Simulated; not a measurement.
# The antisite As_Na in NaAsF6 (R-3) at charge +1, part 2 of 2

Wanted: the geometry of As_Na at charge +1 in NaAsF6 (R-3), and the states that it brings. We take a cell of 64 host atoms with 1 Na taken out and 1 As put in.

Plane-wave PAW DFT, PBEsol; relaxation and single points of a defect supercell at fixed charge in a uniform background.

So far: Starting point; Relaxation, PBEsol.

**2. Relaxation, PBEsol (continued)**

Level of this step: plane-wave PAW DFT, PBEsol; relaxation of all atoms of a defect supercell at fixed charge in a uniform background.

The steps of the relaxation:

```csv
step,energy less that of the first step (eV),largest force component (eV/Å)
1,0.0000,4.7042
2,-1.3160,2.9911
3,-2.2054,0.6412
4,-2.3305,0.5524
5,-2.4136,0.1219
6,-2.4282,0.1079
7,-2.3605,0.3606
8,-2.4306,0.1248
9,-2.4353,0.0180
10,-2.4353,0.0180
```

Relaxation step 7 was tried and not accepted.

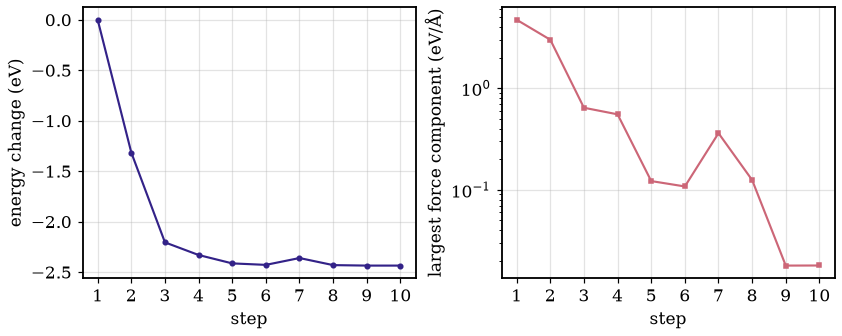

Energy and largest force along the relaxation.

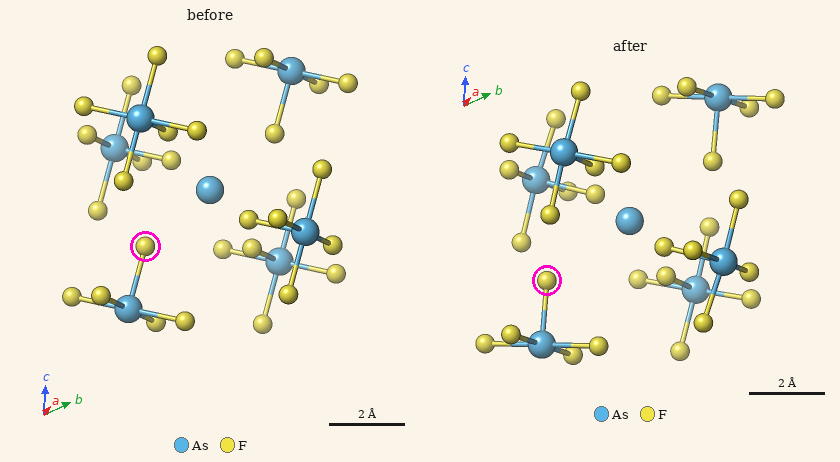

Before and after: the atoms that start within 5 Å of the centre. F14, which moves most, is ringed if it is among them.

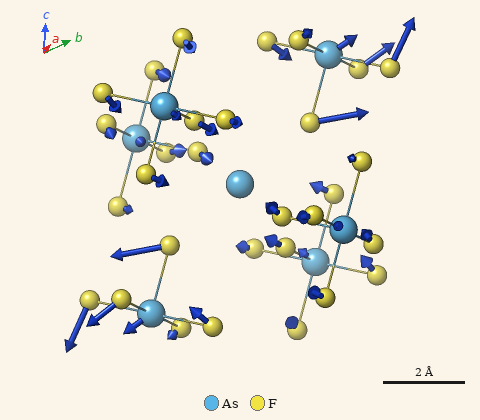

Displacements in the relaxation from the typed sites near the centre, exaggerated, the mean shift taken out; the longest in the cell stands for 0.51 Å.

The atoms that moved most (Å, from the sites as typed, ahead of the random displacement, the mean shift of all atoms taken out):

```csv
atom,dx,dy,dz,length
F14,0.390,-0.190,-0.271,0.512
F11,-0.387,0.187,0.262,0.504
F28,0.244,0.242,-0.340,0.483
F31,-0.237,-0.225,0.337,0.470
F61,-0.278,-0.022,0.230,0.361
F64,0.272,0.035,-0.226,0.356
F38,0.081,0.182,0.195,0.279
F35,-0.061,-0.187,-0.185,0.270
```

The largest force component ends at 0.0180 eV/Å, within the tolerance of 0.02 eV/Å. The energy fell by 2.44 eV, counted from the randomly displaced start.

Neighbours of As9 at the end:

```csv
atom,distance (Å)
F13,2.073
F15,2.081
F12,2.100
F16,2.126
F14,2.767
F11,2.772
F59,3.611
F62,3.637
F21,3.663
F24,3.687
```

**3. Single point**

Defect states can disperse in a cell of this size, so the energy is taken again at a 2×2×2 shifted mesh, on the relaxed structure. This run also reports how far each state near the gap is spread, and the spin density at the nuclei.

The sampling is now a 2×2×2 shifted mesh.

Input file qp1_M1.point/input.yaml:

```yaml
crystal:
  checkpoint: "../qp1_M1.relax.run"
  host: checkpoint
total_charge: 1
basis:
  ecutwfc: 420
  xc_grid: 2
hamiltonian:
  xc: pbesol
kpoints:
  mp_grid: { grid: [2, 2, 2], shift: [0.5, 0.5, 0.5] }
magnetization:
  spin_polarized: true
  initial_magnetization: 1
  spin_locking: { lock_magnetization: hard }
scf:
  occupations: { method: fermi_dirac, width: 0.01 }
  max_iter: 60
output:
  forces: true
  eigenvalues: true
  charged_corrections:
    epsilon: 1.84
    static_epsilon: [3.75, 3.75, 3.97]
    defect_position: [0.25, 0.25, 0.75]
  eigenstates: { localisation: true }
  populations: true
  efg: {}
  band_densities: [{ bands: [v1, v1] }, { bands: [c1, c1] }]
  write_density: true
  write_potential: true
  volumetric_format: npy
  elf: true
checkpoint:
  read: "../qp1_M1.relax.run"
  write: "../qp1_M1.point.run"
  compress: false
  write_wavefunctions: false
  write_every: 100000
```

Launch:

```
$ dft run input.yaml --threads 4 --pin off --max-ram 14131MiB --backend cpu --events-out ev --progress --plain --runs-dir out
```

Numbers of over 12 decimals in the logs are rounded to 6 here.

The log of the run:

```text
[...]
crystal.checkpoint: the structure is that of <dir>, a `relax` run, at its step 10: its result, under pbesol at a charge of 1 e; 64 atoms read, 0 with a starting moment; crystal.structure_sha256 for this input is
[...]
Crystal: 64 atoms, lattice volume = 948.449 Å³
Basis set: ecut = 420 eV, 18487 PW (Γ), exchange–correlation on 160×160×160 points (8 copies of the dense FFT grid, shifted against one another)
Bands: 331, of which v1, the nominal top of the filled ones, is band 267 counted from 1 (266 counted from 0)
Symmetry: 1 space group operations
[...]
k-points: 4 of 8 (time reversal used)
[...]
Starting moments: Σ|m| = 1 μB on 64 of 64 sites; this step starts from the density that it was given
[...]
SCF iter   5: F=-92086.170801 eV  HF=-92086.170801 eV  |F-HF|=6.18e-9  |Δ(HF+E_count)|=   2.61e-8  Δρ=7.89e-7 (↑7.89e-7 ↓7.26e-7)  dr2=1.65e-8  dr2_m=2.84e-10  M=1.000 μB ∫|m|=1.050 μB  ethr=1.16e-11  ⟨swp⟩=6.0  Hψ=12766  notcnv=0
SCF 1 converged in 5 iterations: F = -92086.170801 eV  dr2 = 1.65e-8
[...]
SCF converged after 5 iterations
Magnetization: 1.0000 μB (267.0000 up, 266.0000 down)
Absolute magnetization: 1.0482 μB (∫|ρ↑−ρ↓|, with the PAW one-centre terms)
[...]
Per-site moments (μB) at R_I (Å): [(2.1265970784384938e-5, 0.954421), (0.0014662, 0.713308), (-0.000471157, 0.716217), [... 61 left out ...]
Free energy (F): -92086.170801 eV
[...]
Internal energy: -92086.170801 eV  (E = F + TS)
E sigma→0 (E₀):  -92086.170801 eV
Fermi energy:    3.322382 (↑ 3.431628, ↓ 1.669485) eV
[...]
--- Forces (eV/Å), atoms counted from 1 ---
  atom   1  Na     0.00073622     0.00174499    -0.00588217
  atom   2  As     0.00725526    -0.00572066     0.00155484
  [... 6 atoms left out ...]
  atom   9  As    -0.00792092     0.00008622     0.00747221
  [... 1 atom left out ...]
  atom  11  F     -0.00855566    -0.00324668     0.00861361
  atom  12  F      0.00366229     0.00338849    -0.00406939
  atom  13  F      0.01881968    -0.00161634     0.01182190
  atom  14  F      0.01270533    -0.00049751    -0.00724741
  atom  15  F     -0.00273051    -0.00655638    -0.00981308
  atom  16  F     -0.00005119    -0.00051699    -0.00212074
  [... 4 atoms left out ...]
  atom  21  F      0.01480514    -0.00330019     0.00739058
  [... 37 atoms left out ...]
  atom  59  F     -0.00213425    -0.00970475     0.00843309
  [... 2 atoms left out ...]
  atom  62  F      0.00331406     0.01016305    -0.01457324
  [... 2 atoms left out ...]
  max |Σ_I F_I| component: 7.51e-6 eV/Å
--- PAW observables at the nuclei: V_zz in 10²¹ V/m², potentials from the cell's mean, atoms counted from 1 ---
  [... 16 lines on atoms farther from the defect left out ...]
  atom   9  As V_zz =   -60.568034   η = 0.0119   by run symmetry: allowed
            electrostatic potential = -4505.716239 V   contact ρ = 235132.450104 e/Å³   contact ρ_s (e/Å³): all electrons -2.211569, valence -2.737448
  [... 2 lines on atoms farther from the defect left out ...]
  atom  11  F  V_zz =   +19.872796   η = 0.0477   by run symmetry: allowed
[...]
atom  12  F  V_zz =   +19.484768   η = 0.1789   by run symmetry: allowed
[...]
atom  13  F  V_zz =   +19.266377   η = 0.2049   by run symmetry: allowed
[...]
atom  14  F  V_zz =   +19.860304   η = 0.0473   by run symmetry: allowed
[...]
atom  15  F  V_zz =   +19.549248   η = 0.1697   by run symmetry: allowed
[...]
atom  16  F  V_zz =   +19.346482   η = 0.1926   by run symmetry: allowed
[...]
atom  21  F  V_zz =   +20.462685   η = 0.0629   by run symmetry: allowed
[...]
atom  59  F  V_zz =   +20.858964   η = 0.0637   by run symmetry: allowed
[...]
atom  62  F  V_zz =   +20.710315   η = 0.0561   by run symmetry: allowed
[...]
--- Charged-cell corrections in eV (Makov–Payne, q = +1.000 e, ε = 1.840 of the electrons, [3.750, 3.750, 3.970] with the ions) ---
[...]
E_corr1          = +1.149344  (monopole, q²α_M/2εL)
  F Makov-Payne    = n/a  (the rows are of the electrons' constant alone; dft place-levels tells what screens the charge)
[...]
--- Band table (eV; the first three rows and the last of 8) ---
[...]
[... further k-points left out ...]
--- Löwdin populations: 64 sites ---
  site symbol       q [e]    m [muB]
     0     Na      8.1934     0.0001
     1     As     12.7483     0.0033
  [... 6 atoms left out ...]
     8     As     13.8659     0.8747
  [... 1 atom left out ...]
    10      F      7.4357     0.0229
    11      F      7.4033     0.0057
    12      F      7.3998     0.0080
    13      F      7.4356     0.0232
    14      F      7.4017     0.0061
    15      F      7.4056     0.0067
  [... 4 atoms left out ...]
    20      F      7.4388     0.0009
  [... 37 atoms left out ...]
    58      F      7.4296     0.0011
  [... 2 atoms left out ...]
    61      F      7.4332     0.0008
  [... 2 atoms left out ...]
  spilling = 0.004757 (of n_electrons = 533.000000)
--- Band densities, each state counted as filled ---
  window                                       electrons  max residual (eV)  cut levels
  bands: [v1, v1]                    1.000000 + 1.000000             3.4e-4           0
  bands: [c1, c1]                    1.000000 + 1.000000             2.2e-4           0
```

Run time: 2.6 min. Hardware: 4 threads of Arm Neoverse V2, shared host; peak memory 5.9 GiB.

In the SCF lines HF is the Harris–Foulkes energy and dr2 the Hartree energy of the density residual, in eV; the loop may stop once dr2 is under the threshold and the program's other checks hold. Hψ counts applications of the Hamiltonian.

Under PBEsol at a 2×2×2 shifted mesh the largest force component on this structure is 0.02 eV/Å.

From eigenstates.tsv, first k-point; energies on the run's zero. The participation number counts the atoms that a state is spread over, of 64; bands count from 0.

```csv
spin,band,energy (eV),occupation,participation,largest share on,share
down,260,-0.717,1.00,14.6,F37,0.10
down,261,-0.687,1.00,6.8,F14,0.24
down,262,-0.668,1.00,6.2,F11,0.25
down,263,-0.657,1.00,14.7,F11,0.12
down,264,-0.630,1.00,8.9,F28,0.17
down,265,-0.608,1.00,9.4,F31,0.18
down,266,3.961,0.00,3.0,As9,0.57
down,267,4.343,0.00,21.1,As9,0.13
down,268,4.430,0.00,12.2,As9,0.24
down,269,4.749,0.00,33.4,As26,0.08
down,270,4.961,0.00,22.8,As58,0.09
up,261,-0.696,1.00,9.0,F14,0.20
up,262,-0.693,1.00,16.1,F11,0.13
up,263,-0.677,1.00,6.8,F11,0.24
up,264,-0.635,1.00,6.0,F39,0.21
up,265,-0.617,1.00,6.2,F36,0.21
up,266,2.699,1.00,2.3,As9,0.65
up,267,4.216,0.00,14.6,As9,0.19
up,268,4.239,0.00,12.1,As9,0.23
up,269,4.723,0.00,34.8,As26,0.07
up,270,4.954,0.00,23.0,As58,0.09
up,271,5.451,0.00,36.2,As50,0.07
```

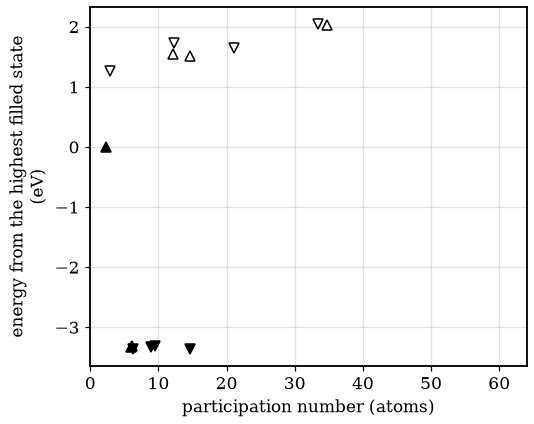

States next to the filling edge at the first k-point: energy against spread. Filled marks are occupied, open marks empty; triangles up and down are the spins.

Under PBEsol at the first k-point of a 2×2×2 shifted mesh, the highest filled state is spin up, spread over 2 of 64 atoms, and the lowest empty one, 1.26 eV above it, is spin down, spread over 3 of 64 atoms.

Valence electrons by atom (Löwdin), nearest atoms first, with the excess over far atoms of the same element, which can also hold differences between inequivalent host sites (the log counts sites from 0):

```csv
atom,distance from the centre (Å),electrons,excess
As9,0.01,13.866,1.127
F15,2.08,7.402,-0.052
F13,2.08,7.400,-0.054
F12,2.10,7.403,-0.050
F16,2.12,7.406,-0.048
F11,2.77,7.436,-0.018
F14,2.77,7.436,-0.018
F59,3.62,7.430,-0.024
```

The largest moments in the atoms' spheres: As9 0.28, F14 0.02, F11 0.02, F13 0.01, F16 0.01, F15 0.01 μB.

Contact couplings A = (2/3) μ0 ge μB gN μN ρs / (2S h), for each element's most abundant magnetic isotope:

```csv
atom,isotope,distance from the centre (Å),contact spin density (e/Å³),A (MHz)
F14,19F,2.77,0.568,354.4
F11,19F,2.77,0.565,352.3
As9,75As,0.01,-2.21,-251.7
As2,75As,3.80,0.503,57.2
As18,75As,4.13,0.500,56.9
As42,75As,4.13,0.500,56.9
As58,75As,3.80,0.433,49.3
As34,75As,3.78,0.258,29.4
F15,19F,2.08,0.0329,20.5
As26,75As,3.79,0.162,18.5
```

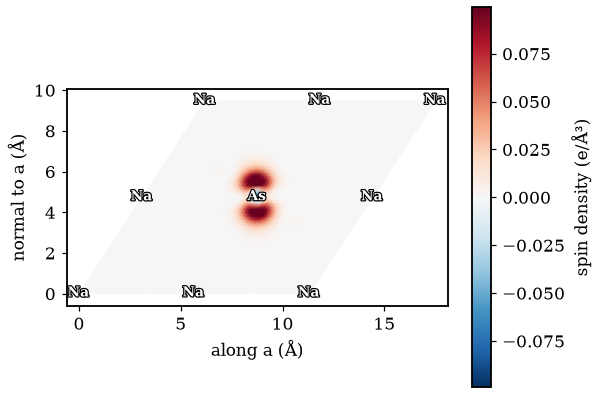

Spin density in the ac plane at fractional y = 0.250, through the centre, with atoms of Na and As within 0.45 Å of it.

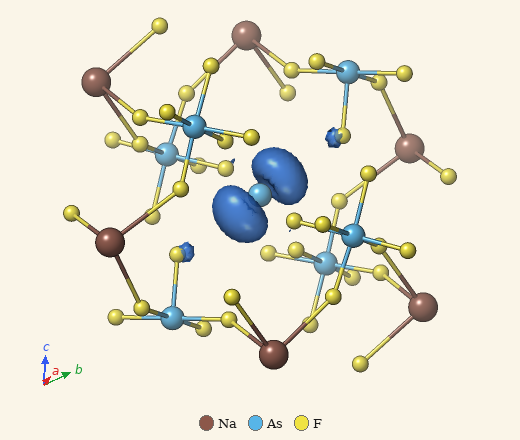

Surface of spin density = 0.068 e/Å³, which holds about 50 % of the integral of its size. Atoms within 5.5 Å of the centre are drawn.

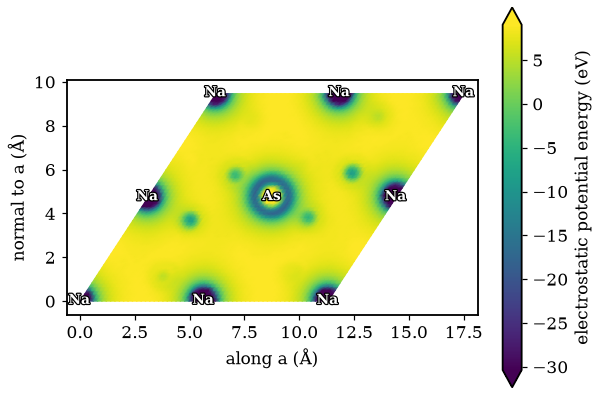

Electrostatic potential energy in the ac plane at fractional y = 0.250, through the centre, with atoms of Na and As within 0.45 Å of it. With pseudopotentials it is smooth inside the atoms' cores, unlike the true potential.

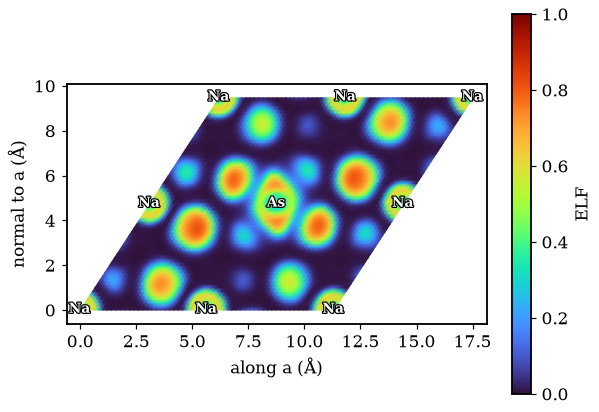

ELF in the ac plane at fractional y = 0.250, through the centre, with atoms of Na and As within 0.45 Å of it. It is the smooth field of the valence electrons, not physical close to the nuclei.

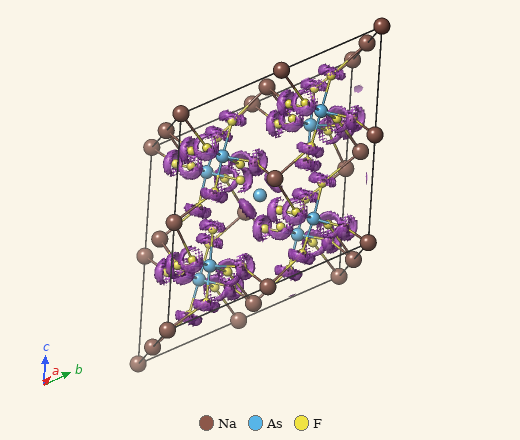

Surface of ELF = 0.82. Bonds to atoms that aren't drawn are left out.

**4. What came out**

| Quantity | Value |
| --- | --- |
| charge | +1 |
| total moment | 1.00 μB, locked in the input |
| energy gained in the first finished relaxation of this state as set up | 2.44 eV, from the randomly displaced start |
| largest displacement from the ideal sites | 0.51 Å |
| neighbours of As9 | F 2.07, F 2.08, F 2.10, F 2.13, F 2.77, F 2.77 Å |
| move of As9 off its site | 0.01 Å |
| highest filled state at the first k-point | spin up, spread over 2 of 64 atoms |
| lowest empty state at the first k-point | 1.26 eV above it, spin down, spread over 3 of 64 atoms |
| largest contact hyperfine coupling | 354 MHz (19F, F14) |

What this shows: At charge +1 the cell relaxes by 2.44 eV from its start (a figure that depends in part on that start) in its first finished relaxation; after the last one (PBEsol) atoms stand up to 0.51 Å from the ideal sites; at the first k-point the highest filled state is spread over 2 of 64 atoms and the lowest empty one lies 1.26 eV above it. The energy fell by 2.435 eV from the randomly displaced start; against the sites as typed, F14 ends farthest off, by 0.51 Å, once the mean shift is taken out. Keep in mind: PBEsol makes the gap too small and tends to spread out bound carriers.

[Logs are printed without paths, hosts, clocks, repeated set-up lines and the standing remarks that a program may print on its own settings, such as how far it seeks lower states.]

[Hosts, paths, dates, database ids (printed as entryN), source tags and the programs' standing remarks are cut or masked in the printed files.]

[A defect's name tells the site on which it was built; relaxed atoms can leave that site.]

[For some hosts the program warned that the k-mesh of the response run may be too coarse for force constants and the static dielectric constant; such warnings are not shown here.]
